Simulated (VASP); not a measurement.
# Electron bands of RbCl

RbCl in the cubic space group Fm3̄m, a = 6.579 Å. The bands below were taken from an r²SCAN calculation by VASP (a plane-wave cutoff of 350 eV and 6 × 6 × 6 k-points). Dots are the computed points. Zero is the top of the valence band.

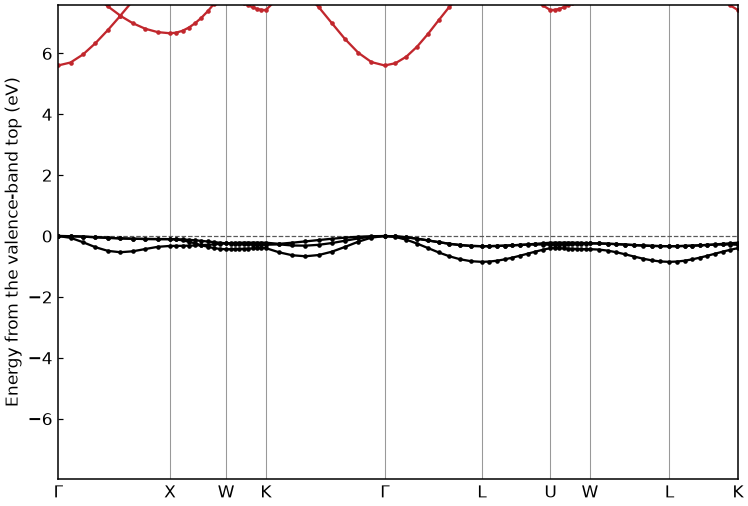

**Where on the path does the valence band peak?** At Γ.

**Where is the bottom of the conduction band?** At Γ.

**Is the gap on this path direct, and how large is it?** Direct, 5.60 eV.

Cost of the run (VASP, SCF and bands, r2SCAN, RbCl, 2 atoms, k-mesh 6×6×6, cutoff 350 eV): 20 s of wall time on 4 MPI ranks of Intel Xeon 6975P-C (Granite Rapids), shared host.
